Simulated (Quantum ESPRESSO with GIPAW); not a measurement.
# Calculated ¹⁹F NMR of KF

Carobbiite (KF), cubic, space group Fm3̄m (No. 225). Shieldings were computed by the GIPAW method with PBE in Quantum ESPRESSO, with the atoms as given. Shifts (zero: CFCl₃) follow from the shieldings by a line fitted to 6 measured values of other solids, which scatter about it by 4.6 ppm. The spectrum is drawn from the tensors for spinning at 50 kHz in 11.7 T, with lines 2.0 ppm wide; couplings between nuclei are left out.

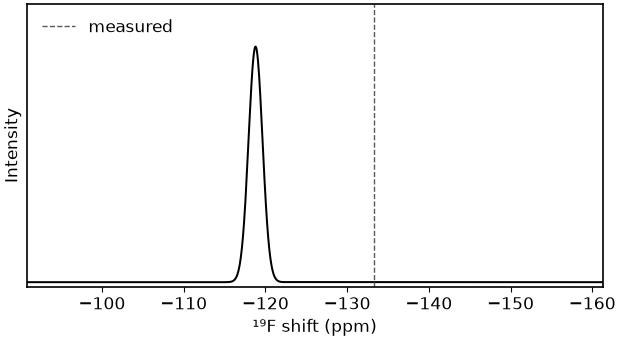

All F atoms are equivalent, each with six K at 2.67 Å.

Measured shift (dashed): −133.3 ppm, in “NMR parameters in alkali, alkaline earth and rare earth fluorides from first principle calculations” (2011, arXiv:1105.1645). The calculation misses it by 14.5 ppm.

Wall times in the study that this comes from, which may hold more runs than are used here (PBE, KF, 2 atoms, k-mesh 5×5×5, cutoff 55 Ry), all on 1 thread of Intel Xeon at 2.80GHz (Skylake/Cascade Lake), shared host:

| program | run | wall time |
| --- | --- | --- |
| Quantum ESPRESSO's pw.x | SCF | 28 s |
| Quantum ESPRESSO's gipaw.x | NMR shieldings | 85 s |

Each time is that of one step. Some steps read the files of earlier runs, which need not all be listed here.

[This study's Quantum ESPRESSO runs used a patched development version (8.0dev).]
